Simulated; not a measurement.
# Charge state −1 of Ba_Ca-F_O in CaO (Fm-3m), part 2 of 2

Aim: the structure, spin and electronic states of Ba_Ca-F_O in CaO (Fm-3m) with charge −1. The model is a cell of 54 host atoms with 1 Ca and 1 O taken out and 1 Ba and 1 F put in.

Plane-wave PAW DFT, r2SCAN; relaxation and single points of a defect supercell at fixed charge in a uniform background.

So far: The structure; Relaxation, r2SCAN.

## (3) Single point

Level of this step: plane-wave PAW DFT, r2SCAN; single point of a charged defect supercell on the structure relaxed with r2SCAN; PAW set soft_1.

Defect states can disperse in a cell of this size, so the energy is taken again at a 2×2×2 shifted mesh, on the relaxed structure. This run also reports how far each state near the gap is spread.

The sampling is now a 2×2×2 shifted mesh.

The input, qm1.point/input.yaml:

```yaml
crystal:
  checkpoint: "../qm1.relax.run"
  host: checkpoint
total_charge: -1
basis:
  ecutwfc: 500
  xc_grid: 2
hamiltonian:
  xc: r2scan
  pseudopotentials: { kind: paw, paw: { folder: soft_1 } }
kpoints:
  mp_grid: { grid: [2, 2, 2], shift: [0.5, 0.5, 0.5] }
scf:
  occupations: { method: fermi_dirac, width: 0.01 }
  max_iter: 80
output:
  forces: true
  eigenvalues: true
  charged_corrections:
    epsilon: 3.85
    static_epsilon: 16.67
    defect_position: [0.583333, 0.583333, 0.416667]
  eigenstates: { localisation: true }
  populations: true
  band_densities: [{ bands: [v1, v1] }, { bands: [c1, c1] }]
  write_density: true
  write_potential: true
  volumetric_format: npy
checkpoint:
  read: "../qm1.relax.run"
  write: "../qm1.point.run"
  compress: false
  write_wavefunctions: false
  write_every: 100000
```

Launch:

```console
$ dft run input.yaml --threads 4 --pin off --max-ram 15073MiB --backend cpu --events-out ev --progress --plain --runs-dir out
```

Numbers of over 12 decimals in the logs are rounded to 6 here.

The log of the run:

```text
[...]
crystal.checkpoint: the structure is that of <dir>, a `relax` run, at its step 5: its result, under r2scan at a charge of -1 e; 54 atoms read, 0 with a starting moment; crystal.structure_sha256 for this input is
[...]
Crystal: 54 atoms, lattice volume = 744.345 Å³
Basis set: ecut = 500 eV, 18883 PW (Γ), exchange–correlation on 150×150×150 points (8 copies of the dense FFT grid, shifted against one another)
Bands: 271, of which v1, the nominal top of the filled ones, is band 217 counted from 1 (216 counted from 0)
Symmetry: 1 space group operations
[...]
k-points: 4 of 8 (time reversal used)
[...]
Stability of the state it starts from, as read at its close in the unpolarized treatment: not read negative (Ritz values of 1 − χ₀K, real part plus size of imaginary part, from 1.1 to 1.2, by its mixing steps under no symmetry)
[...]
SCF iter   8: F=-69009.025593 eV  HF=-69009.025593 eV  |F-HF|=2.88e-9  |Δ(HF+E_count)|=   8.89e-9  Δρ=1.28e-6  dr2=8.71e-9  dr2_τ=1.24e-9  ethr=2.30e-11  ⟨swp⟩=8.8  Hψ=5977  notcnv=0
SCF 1 converged in 8 iterations: F = -69009.025593 eV  dr2 = 8.71e-9
[...]
SCF converged after 8 iterations
Free energy (F): -69009.025593 eV
[...]
Internal energy: -69009.025515 eV  (E = F + TS)
E sigma→0 (E₀):  -69009.025554 eV
Entropy (-TS):   -0.000077 eV (-0.001 meV/atom)
Fermi energy:    12.158774 eV
[...]
--- Forces (eV/Å), atoms counted from 1 ---
  atom   1  Ca     0.00576734     0.00259768    -0.01627924
  atom   2  O     -0.04653425    -0.04689185     0.02265733
  [... 25 atoms left out ...]
  atom  28  F     -0.05128694    -0.04496418     0.10204867
  [... 3 atoms left out ...]
  atom  32  O     -0.11956757     0.11729869    -0.07827889
  atom  33  Ca     0.16790080    -0.12262098    -0.10068918
  atom  34  O     -0.12201269     0.09915833     0.07004609
  atom  35  Ca    -0.00851833    -0.04541741     0.00936571
  [... 8 atoms left out ...]
  atom  44  O      0.12349986    -0.11288298    -0.07707705
  atom  45  Ca    -0.11792747     0.16178828    -0.10108902
  atom  46  O      0.10486675    -0.11379314     0.07420769
  atom  47  Ca    -0.04652808    -0.01606217     0.00787708
  [... 3 atoms left out ...]
  atom  51  Ba    -0.01421159    -0.02502063     0.03050005
  [... 3 atoms left out ...]
  max |Σ_I F_I| component: 4.68e-2 eV/Å
--- Charged-cell corrections in eV (Makov–Payne, q = -1.000 e, ε = 3.850 of the electrons, 16.670 with the ions) ---
[...]
E_corr1          = +0.595995  (monopole, q²α_M/2εL)
  F Makov-Payne    = n/a  (the rows are of the electrons' constant alone; dft place-levels tells what screens the charge)
[...]
--- Band table (eV) ---
[...]
[... further k-points left out ...]
--- Löwdin populations: 54 sites ---
  site symbol       q [e]
     0     Ca      8.3290
     1      O      7.3688
  [... 25 atoms left out ...]
    27      F      7.7690
  [... 3 atoms left out ...]
    31      O      7.3740
    32     Ca      8.3309
    33      O      7.3741
    34     Ca      8.3283
  [... 8 atoms left out ...]
    43      O      7.3740
    44     Ca      8.3309
    45      O      7.3741
    46     Ca      8.3282
  [... 3 atoms left out ...]
    50     Ba      8.1535
  [... 3 atoms left out ...]
  spilling = 0.022506 (of n_electrons = 434.000000)
--- Band densities, each state counted as filled ---
  window                                       electrons  max residual (eV)  cut levels
  bands: [v1, v1]                               2.000000             2.9e-9           0
  bands: [c1, c1]                               2.000000             5.6e-5           0
```

Run time: 1.8 min. Hardware: 4 threads of Arm Neoverse V2, shared host; peak memory 4.8 GiB; 6.9 min of CPU time.

In the SCF lines HF is the Harris–Foulkes energy and dr2 the Hartree energy of the density residual, in eV; the loop may stop once dr2 is under the threshold and the program's other checks hold. Hψ counts applications of the Hamiltonian.

Under r2SCAN at a 2×2×2 shifted mesh the largest force component on this structure is 0.17 eV/Å, so it isn't at rest in these settings.

States next to the filling edge at the first k-point, on the run's own zero (eigenstates.tsv). The participation number counts the atoms that a state is spread over, of 54; bands count from 0.

```csv
spin,band,energy (eV),occupation,participation,largest share on,share
both,211,7.411,2.00,24.4,O54,0.07
both,212,7.506,2.00,23.0,O20,0.07
both,213,7.530,2.00,23.6,O44,0.08
both,214,7.593,2.00,12.3,O34,0.14
both,215,7.636,2.00,10.6,O32,0.15
both,216,12.089,2.00,34.0,Ba51,0.10
both,217,12.229,0.00,34.9,Ba51,0.10
both,218,12.259,0.00,38.8,Ba51,0.08
both,219,12.697,0.00,42.7,Ba51,0.05
both,220,12.710,0.00,41.9,Ba51,0.04
both,221,12.748,0.00,42.1,Ba51,0.05
```

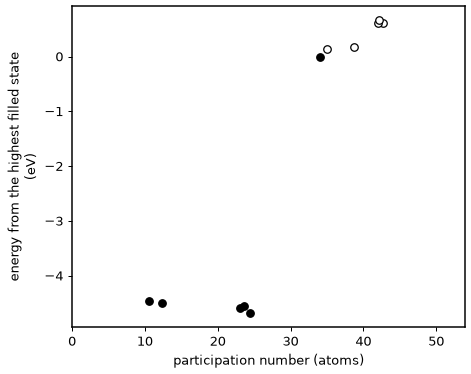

States next to the filling edge at the first k-point: energy against spread. Filled marks are occupied, open marks empty.

Under r2SCAN at the first k-point of a 2×2×2 shifted mesh, the highest filled state is spread over 34 of 54 atoms, and the lowest empty one, 0.14 eV above it, is spread over 35 of 54 atoms.

Valence electrons by atom (Löwdin), nearest atoms first, with the excess over far atoms of the same element, which can also hold differences between inequivalent host sites (the log counts sites from 0):

```csv
atom,distance from the centre (Å),electrons,excess
Ba51,1.20,8.153,-
F28,1.43,7.769,-
Ca45,2.76,8.331,-0.004
Ca33,2.76,8.331,-0.004
Ca47,2.78,8.328,-0.007
Ca35,2.78,8.328,-0.007
O46,2.83,7.374,0.006
O34,2.83,7.374,0.006
```

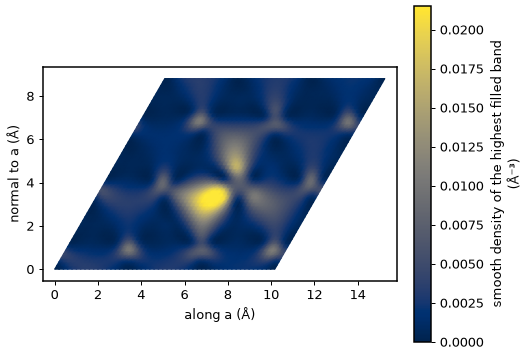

Smooth density of the highest filled band in the ac plane at fractional y = 0.583, through the centre.

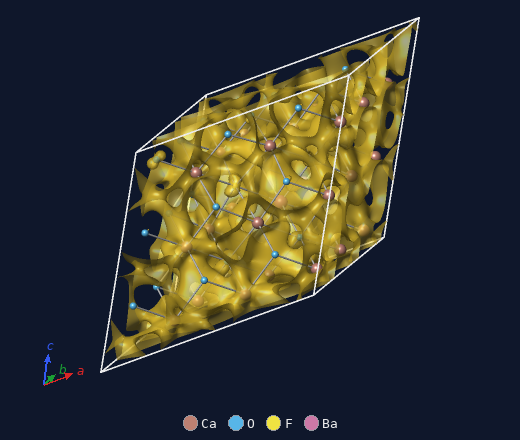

Surface of smooth density of the highest filled band = 0.0024 Å⁻³, which holds about 70 % of the integral of its size.

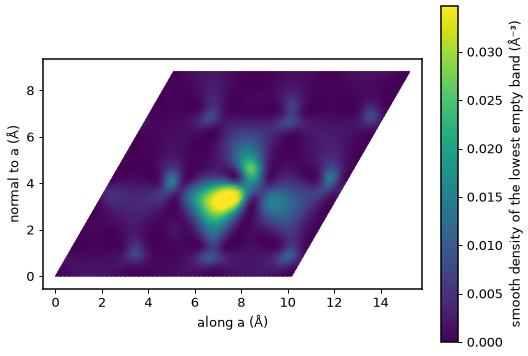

Smooth density of the lowest empty band in the ac plane at fractional y = 0.583, through the centre.

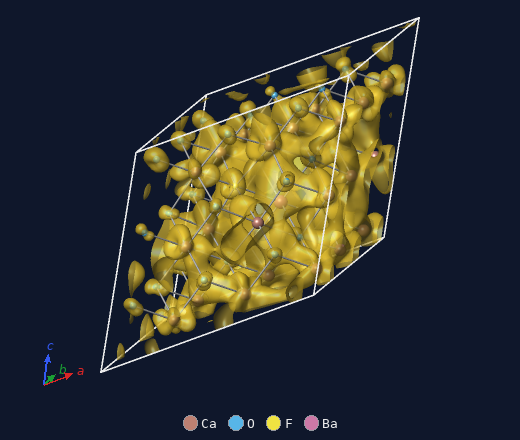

Surface of smooth density of the lowest empty band = 0.0026 Å⁻³, which holds about 70 % of the integral of its size.

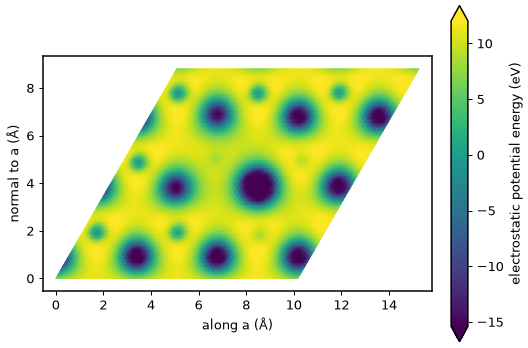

Electrostatic potential energy in the ac plane at fractional y = 0.583, through the centre. With pseudopotentials it is smooth inside the atoms' cores, unlike the true potential.

From the caveats of place-levels on the r2SCAN run of this state at a 2×2×2 shifted mesh, each cut to its opening words:

- charge −1: it parts from the run at its places by a charge that spreads by about 2.8 Å along one vector (1.4 Å or more is wide), by its potential at epsilon 3.85, taken [...]
- charge −1: a band-filling correction moves a carrier to the host's band edge, which changes its energy by -0.113 eV
- charge −1: its alignment with the host at atomic sites is doubtful: the cell is too small to show whether the defect's potential has decayed: take a larger one
- charge −1: the host's ions (past the first shell or, of a walk that freed a part, those that it held) aren't shown at rest: they stand up to 0.146 Å off their sites, 0.82 [...]
- charge −1: the far atoms show a dipole or second moment of the defect's charge, for which the correction takes or leaves out 1.616 eV: further moments aren't read, and [...]

## (4) Summary of results

* charge: −1
* total moment: none, the run has no spin polarisation
* energy gained in the first finished relaxation of this state as set up: 2.20 eV, from the randomly displaced start
* largest displacement from the ideal sites: 0.24 Å
* atoms nearest to the centre: Ba 1.20, F 1.43, Ca 2.76, Ca 2.76, Ca 2.78, Ca 2.78, O 2.83, O 2.83, O 2.84, O 2.84 Å
* highest filled state at the first k-point: spread over 34 of 54 atoms
* lowest empty state at the first k-point: 0.14 eV above it, spread over 35 of 54 atoms

**Reading.** At charge −1 the cell relaxes by 2.20 eV from its start (a figure that depends in part on that start) in its first finished relaxation; after the last one (r2SCAN) atoms stand up to 0.24 Å from the ideal sites; at the first k-point the highest filled state is spread over 34 of 54 atoms and the lowest empty one lies 0.14 eV above it. place-levels (r2SCAN) holds charge −1 at 0 μB (lowest) and 2 μB (0.28 eV over the lowest), and puts (0/−1) at 4.27 eV (with band filling) above the valence top, with a gap of 4.20 eV. The energy fell by 2.203 eV from the randomly displaced start; against the sites as typed, F28 ends farthest off, by 0.24 Å, once the mean shift is taken out. Against a neutral run at the same places, place-levels reads the difference in charge as wide (2.77 Å where it is widest against the cell, wide from 1.44 Å); the carrier so read can be that of either run. Under r2SCAN at a 2×2×2 shifted mesh, the place-levels run that reads this state adds a band-filling term of -0.11 eV, which it does where it finds carriers beyond a band edge of the host. What this leaves open: r2SCAN makes the gap too small and tends to spread out bound carriers; spin–orbit coupling, which can matter with heavy atoms, is left out; force components of up to 0.17 eV/Å remain in a run at the final settings.

[Logs are printed without paths, hosts, clocks, repeated set-up lines and the standing remarks that a program may print on its own settings, such as how far it seeks lower states.]

[Hosts, paths, dates, database ids (printed as entryN), source tags and the programs' standing remarks are cut or masked in the printed files.]

[A defect's name tells the site on which it was built; relaxed atoms can leave that site.]

[For some hosts the program warned that the k-mesh of the response run may be too coarse for force constants and the static dielectric constant; such warnings are not shown here.]
